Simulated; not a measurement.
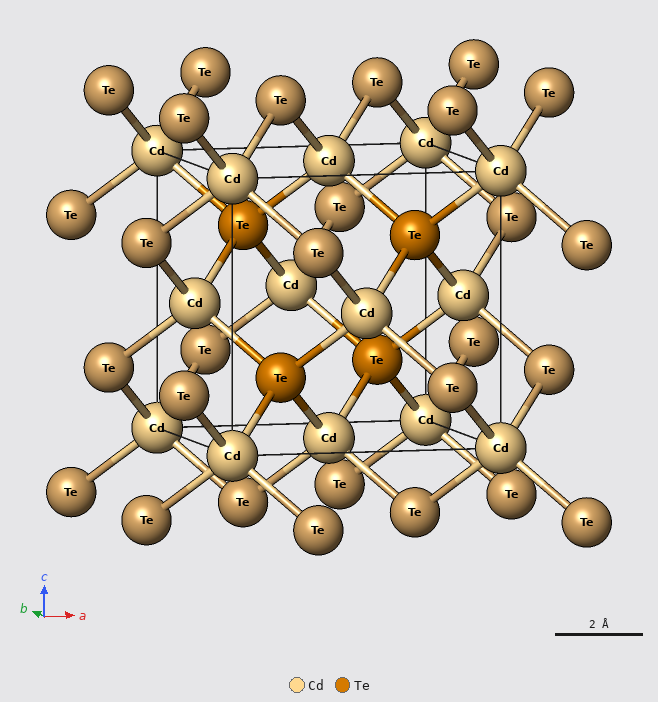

**Figure 1.** The input geometry (ball-and-stick view of the cell 4 times as large as that of the calculation, set on its symmetry axes, seen slightly off an axis; neighbours outside the cell are drawn fainter). Near neighbours in the crystal (not all of them lie inside the picture): Cd has 4 Te at 2.78 Å; Te has 4 Cd at 2.78 Å.

## Run report: CdTe, single-point calculation

System: CdTe (2 atoms in the cell).
Method: DFT LDA, scalar-relativistic, plane waves, PAW, no spin polarisation.

The structure derives from a Materials Project entry. It belongs to a series of runs on one base structure; here: band edges sought over the zone.

**Input**
```yaml
crystal:
  lattice:
    - [0.0, 3.2045940873, 3.2045940873]
    - [3.2045940873, 0.0, 3.2045940873]
    - [3.2045940873, 3.2045940873, 0.0]
  atoms:
    - { symbol: Cd, position: [0.0, 0.0, 0.0] }
    - { symbol: Te, position: [0.75, 0.75, 0.75] }
basis:
  ecutwfc: 420
  xc_grid: 2
kpoints:
  mp_grid: { grid: [10, 10, 10] }
  band_path: { path: [VBM, CBM], npoints: 2 }
hamiltonian:
  xc: lda
scf:
  occupations: { method: gaussian, width: 0.01 }
output:
  forces: true
  stress: true
  eigenvalues: true
```

Launch command:
```bash
dft run input.yaml --threads 4 --pin off --max-ram 8192MiB --backend cpu --events-out ev --progress --plain --runs-dir out
```

**What the program printed**
```
Engine: dft, x86_64-unknown-linux-gnu
Pseudopotentials: kind: paw
Pseudopotential: Cd, paw, valence charge 20, recommended cutoff 420 eV (normal), Cd.paw
Pseudopotential: Te, paw, valence charge 16, recommended cutoff 420 eV (normal), Te.paw
Functional definition: SPW92
  exchange = slater_x
  correlation = pw_c
Crystal: 2 atoms, lattice volume = 65.819 Å³
Basis set: ecut = 420 eV, 1243 PW (Γ), exchange–correlation on 64×64×64 points (8 copies of the dense FFT grid, shifted against one another)
Bands: 22, of which v1, the nominal top of the filled ones, is band 18 counted from 1 (17 counted from 0)
Symmetry: 24 space group operations
Space group: F-43m (ITA 216), of the structure as read, at distance tolerance 4.0e-5 Å
k-points: 47 of 1000 (time reversal used)
Non-local potential: Cd, projectors of the file, l = 0: 3, l = 1: 2, l = 2: 2, l = 3: 1
Non-local potential: Te, projectors of the file, l = 0: 2, l = 1: 2, l = 2: 2, l = 3: 2
PAW form: soft (Blöchl's): semilocal exchange-correlation on the pseudo side does not see the compensation charge
PAW frozen core: Cd, regenerated for the run's functional, and the local potential with it (the file was generated under x = pbe(κ = 0.804, μ = 0.2195149727645171), c = pbe(β = 0.06672455060314922))
PAW frozen core: Te, regenerated for the run's functional, and the local potential with it (the file was generated under x = pbe(κ = 0.804, μ = 0.2195149727645171), c = pbe(β = 0.06672455060314922))
PAW one-centre angular grid: Cd, 590 points (default); XC on 64 Gauss nodes
PAW one-centre angular grid: Te, 590 points (default); XC on 64 Gauss nodes
Initial density: superposition of atomic densities (neutral atoms: chi_scale 0, normalization atom), corrected by the library's trained network
Initial wavefunctions: pseudopotential atomic-orbital guess
Functional: x = slater, c = lda
SCF iter   1: F=—  HF=-14945.819340 eV  |F-HF|=—  |Δ(HF+E_count)|=         —  Δρ=6.60e-3  dr2=2.16e-2  ethr=1.77e-3  ⟨swp⟩=6.3  Hψ=4949  notcnv=0
preconditioner: auto → none  [insulator: Δε(μ)=0.572 eV  Ē_g=11.383 eV  σ=0.010 eV  W_gap=1.00  n_scr=14 (ndim 8)  ℏωp=19.4 eV  f_vac=0.179  D(μ)=0.00/eV (n_scr^D=0)  ε∞_Penn≈3.9]
SCF iter   2: F=—  HF=-14945.812024 eV  |F-HF|=—  |Δ(HF+E_count)|=   7.32e-3  Δρ=2.13e-3  dr2=1.30e-3  ethr=6.00e-5  ⟨swp⟩=3.7  Hψ=2527  notcnv=0
SCF iter   3: F=—  HF=-14945.811930 eV  |F-HF|=—  |Δ(HF+E_count)|=   9.33e-5  Δρ=1.03e-3  dr2=3.10e-4  ethr=3.61e-6  ⟨swp⟩=2.0  Hψ=1598  notcnv=0
SCF iter   4: F=—  HF=-14945.811937 eV  |F-HF|=—  |Δ(HF+E_count)|=   6.19e-6  Δρ=3.15e-4  dr2=6.55e-5  ethr=8.61e-7  ⟨swp⟩=2.0  Hψ=1545  notcnv=0
SCF iter   5: F=—  HF=-14945.811920 eV  |F-HF|=—  |Δ(HF+E_count)|=   1.68e-5  Δρ=2.24e-5  dr2=2.80e-7  ethr=1.82e-7  ⟨swp⟩=2.0  Hψ=1421  notcnv=0
SCF iter   6: F=-14945.811920 eV  HF=-14945.811920 eV  |F-HF|=3.62e-8  |Δ(HF+E_count)|=   6.65e-8  Δρ=9.24e-6  dr2=3.69e-8  ethr=2.78e-10  ⟨swp⟩=7.0  Hψ=4771  notcnv=0
SCF 1 converged in 6 iterations: F = -14945.811920 eV  dr2 = 3.69e-8
  greatest PAW one-centre occupation: 1.000 electrons in one spin orbital (limit 2), on the Cd atom at site 0 (counted from 0), in its partial waves of l = 0
```

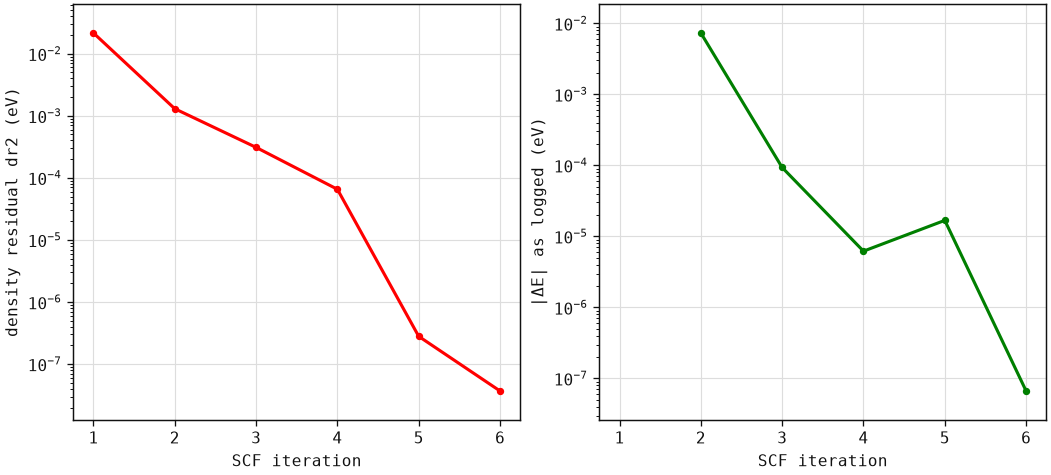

**Figure 2.** Convergence of the self-consistent field: density residual dr2 and size of the energy change against the SCF iteration. The residual falls at every step.

```
NSCF: frozen V_eff on 16 k-points
NSCF: frozen V_eff on 16 k-points
NSCF: frozen V_eff on 9 k-points
NSCF: frozen V_eff on 2 k-points
NSCF: frozen V_eff on 2 k-points
NSCF: frozen V_eff on 2 k-points
NSCF: frozen V_eff on 2 k-points
NSCF: frozen V_eff on 2 k-points
NSCF: frozen V_eff on 2 k-points
NSCF: frozen V_eff on 3 k-points
SCF converged after 6 iterations
Free energy (F): -14945.811920 eV
Harris-Foulkes:  -14945.811920 eV  (|F-HF|=3.62e-8)
Internal energy: -14945.811920 eV  (E = F + TS)
E sigma→0 (E₀):  -14945.811920 eV
Fermi energy:    7.928609 eV
--- Per-component energies (eV) ---
  E_band       = -786.005260
  E_kinetic    = 687.573429
  E_local      = -5358.102112  (includes V_loc(G=0)·N_el)
  E_nonlocal   = -263.925447
  E_hartree    = 2699.657781
  E_xc         = -299.553623
  E_vxc        = -326.533308  (∫ρ·V_xc dr)
  E_paw        = -8457.660723  (= ΣΔE_a)
  E_vpaw       = -924.341303  (= ΣTr[D̂ρ^β])
  E_aug_tail   = -0.000223  (compensation charges beyond the density's cutoff)
  E_ewald      = -3955.246232
  E_core_change = 1.445230  (= ΣΔE_core)
  E_smearing   = -0.000000  (= −TS)
  E_closure    = -0.000000  (closes the sum)
  Σ components = -14945.811920   (vs F -14945.811920, Δ=0.00e0)
--- Forces (eV/Å), atoms counted from 1 ---
  atom   1  Cd    -0.00000000     0.00000000    -0.00000000
  atom   2  Te     0.00000000    -0.00000000    -0.00000000
  max |Σ_I F_I| component: 1.57e-16 eV/Å
--- Stress (GPa, compression-positive) ---
       -0.012184       0.000000      -0.000000
        0.000000      -0.012184       0.000000
        0.000000       0.000000      -0.012184
  P = ⅓ Tr σ = -0.0122 GPa (-0.122 kbar)
--- Band table (eV; the first three rows and the last of 47) ---
  k-point 0: bands = ["-94.3546", "-55.4962", "-55.4962", "-55.4962", "-28.4299", "-28.4299", "-28.4299", "-28.4199", "-28.4199", "-3.8485", "-0.7635", "-0.7635", "-0.7635", "-0.4736", "-0.4736", "7.6221", "7.6221", "7.6221", "8.2350", "12.1371", "12.1371", "12.1371"]
  k-point 1: bands = ["-94.3546", "-55.4962", "-55.4962", "-55.4962", "-28.4300", "-28.4299", "-28.4299", "-28.4199", "-28.4199", "-3.8069", "-0.7553", "-0.7553", "-0.7350", "-0.4744", "-0.4744", "6.6244", "7.5230", "7.5230", "8.9976", "12.0780", "12.2868", "12.2868"]
  k-point 2: bands = ["-94.3546", "-55.4962", "-55.4962", "-55.4962", "-28.4300", "-28.4298", "-28.4298", "-28.4198", "-28.4198", "-3.6971", "-0.7351", "-0.7351", "-0.6397", "-0.4752", "-0.4752", "5.3472", "7.2891", "7.2891", "9.4611", "12.4498", "12.5934", "12.5934"]
  k-point 46: bands = ["-94.3546", "-55.4963", "-55.4963", "-55.4962", "-28.4302", "-28.4297", "-28.4292", "-28.4199", "-28.4195", "-3.2764", "-0.6225", "-0.6214", "-0.5164", "-0.4684", "0.1194", "3.1893", "5.1824", "5.2797", "11.6245", "11.6993", "13.6571", "14.1211"]
```

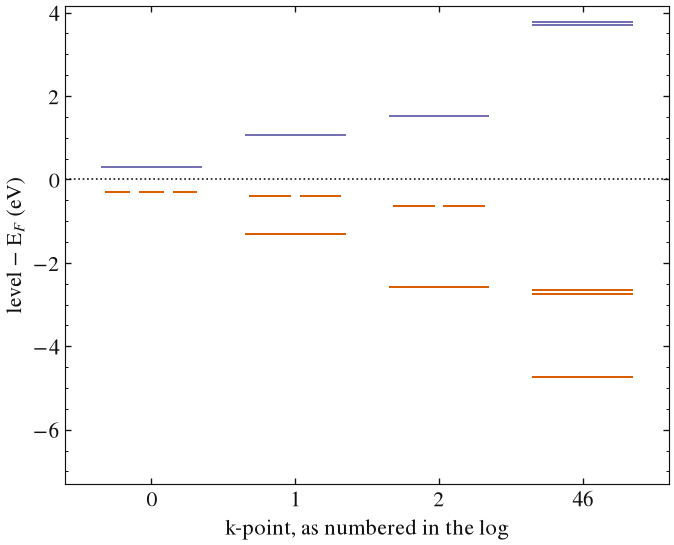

**Figure 3.** Kohn–Sham levels near the Fermi level (dotted) at the few k-points that the log prints; levels within 0.02 eV of each other stand side by side. Among these points the highest filled and lowest empty levels are 0.61 eV apart, which is the gap on the mesh.

**Key numbers**

| quantity | value |
| --- | --- |
| outcome | converged |
| space group (tolerance 0.01 Å) | F-43m (216) |
| electrons treated | 36 |
| free energy | −14945.8119 eV |
| Fermi energy | 7.929 eV |
| gap on the k-point mesh | 0.61 eV |
| gap on the band path | 0.61 eV |
| pressure | −0.01 GPa |
| largest force (length of the vector) | under 0.001 eV/Å |
| hardware | 4 threads of Intel Xeon @ 2.70GHz, 189 GiB of memory available, shared host |
| wall time | 4.9 s (CPU time 15 s) |
| peak memory | 0.45 GiB |
